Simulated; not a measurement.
# Second-order quadrupolar lines: ³⁹K in KY₃F₁₀

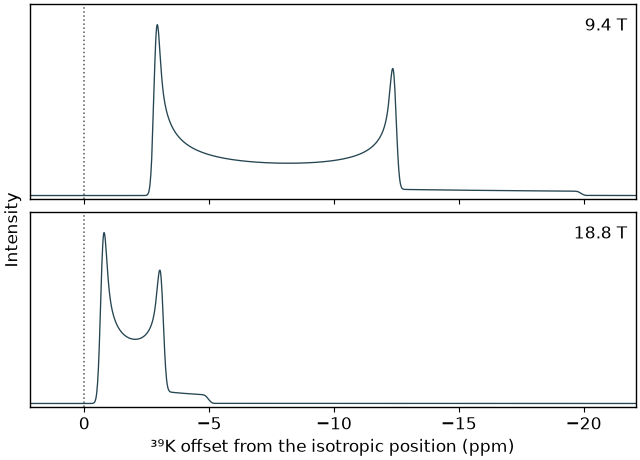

KY₃F₁₀ (space group R3m, No. 160). The field gradients at the nuclei come from a PBEsol calculation by the program. ³⁹K has spin 3/2. Drawn is its central transition under fast spinning, to second order in the quadrupolar coupling, with 0.25 ppm of broadening; dotted lines mark the isotropic shift.

```
site                 neighbours  atoms in the computed cell  C_Q (MHz)     η
   K  seven F at 2.59 to 3.06 Å                           1       0.33  0.00
```

The steps and horns of the line aren't separate sites; they belong to crystallites turned differently against the field. The second-order effect pulls the line to the right of its isotropic position, the centre of gravity of K by 8.0 ppm at 9.4 T and by 2.0 ppm at 18.8 T. In ppm it falls with the square of the field, so the line also narrows by the same factor, 4.0. NMR of KY₃F₁₀ has been measured on another structure (Fm3̄m).

Cost of the run (SCF and fields at the nuclei, PBEsol, KY3F10, 14 atoms, k-mesh 3×3×3, cutoff 420 eV): 3.2 s of wall time on 4 threads of Arm Neoverse V2, shared host.
